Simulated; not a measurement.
# Formation energy of Zn_Li in LiF

Zn on a Li site (Zn_Li) in LiF (Fm3̄m), in a supercell of 54 atoms. The total energies were computed with PBEsol. Formation energies are given with chemical potentials of the pure elements. For Li that is the Li-rich limit. Other conditions shift all charge states alike, by an amount that depends on the compounds of Zn too. The solid line is the lowest formation energy, dotted lines continue each charge state, and the slope is the charge.

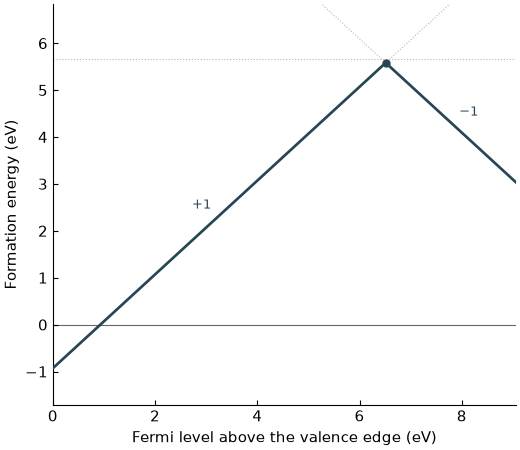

As the Fermi level rises through the gap, the lowest state goes +1 → −1. The transition level is ε(+1/−1) = 6.51 eV, counted from the valence edge. 0 is never the lowest state: the defect goes from +1 straight to −1, which is called negative-U behaviour. The formation energy is negative below about 0.9 eV; the crystal would take up the defect until the Fermi level leaves that range.

Charge states from +1 to −1 were run. The corrections for finite cell size reach 0.62 eV. PBEsol gives a gap of 9.06 eV, probably less than the measured one, and it can misplace deep levels by an eV or more. Zn is taken from the pure element. If one of its compounds is more stable under these conditions, the defect costs more, by the same amount in every charge state.

Measured cost of this study's runs, whether or not they are used above, all on 4 threads of Arm Neoverse V1, shared host:

| run | level | formula | atoms | charge | k-mesh | cutoff | runs | wall time |
| --- | --- | --- | --- | --- | --- | --- | --- | --- |
| relaxation of atoms | PBEsol | Li26ZnF27 | 54 | -1 | 1×1×1 | 420 eV | 1 | 23 s |
| relaxation of atoms | PBEsol, spin-polarised | Li26ZnF27 | 54 | 0 | 1×1×1 | 420 eV | 1 | 47 s |
| relaxation of atoms | PBEsol | Li26ZnF27 | 54 | +1 | 1×1×1 | 420 eV | 1 | 17 s |
| SCF and bands | PBEsol | LiF | 2 | 0 | 3×3×3 | 420 eV | 1 | 0.62 s |
| SCF, from a saved state | PBEsol | Li26ZnF27 | 54 | -1 | 2×2×2 | 420 eV | 1 | 29 s |
| SCF, from a saved state | PBEsol, spin-polarised | Li26ZnF27 | 54 | 0 | 2×2×2 | 420 eV | 2 | 57 s each |
| SCF and fields at the nuclei, from a saved state | PBEsol, spin-polarised | Li26ZnF27 | 54 | 0 | 2×2×2 | 420 eV | 1 | 64 s |
| SCF, from a saved state | PBEsol | Li26ZnF27 | 54 | +1 | 2×2×2 | 420 eV | 1 | 29 s |
| SCF and bands | PBEsol | LiF | 2 | 0 | 6×6×6 | 420 eV | 1 | 0.7 s |
| place-levels (post-processing) | PBEsol | Li26ZnF27 | 54 | 0 | – | – | 1 | 0.33 s |

Each time is that of one step. Some steps read the files of earlier runs, which need not all be listed here.
